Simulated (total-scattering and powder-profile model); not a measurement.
# MgCu₂O₃: the same powder, randomly packed and textured

MgCu₂O₃, orthorhombic, space group Pmmn (No. 59); a = 4.000 Å, b = 9.350 Å and c = 3.190 Å. The lines were simulated for Cu Kα₁ radiation, once for crystallites that point in all directions alike and once for a sample with a preferred orientation. Lines that stand closer than their width are drawn as one, and each pattern is scaled to its own strongest.

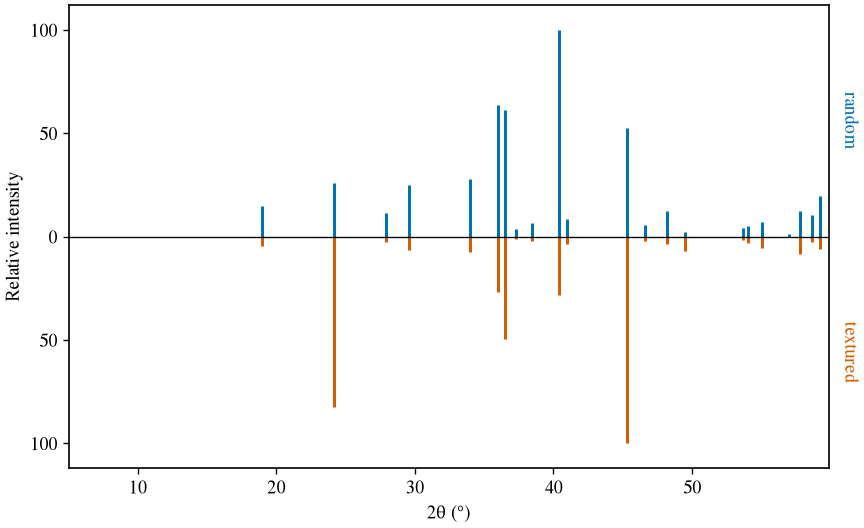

The clearest sign is the peak at 40.4°, (031): 100 % of the strongest in the random powder, 28 % in the textured one. The texture follows the March–Dollase function with parameter 0.5, under 1: crystallites lie mostly with (110) planes parallel to the sample's surface, as plates do, and reflections of planes near to them gain. Positions don't change, so such a pattern still fits the lattice but not the intensities that the structure alone would give.
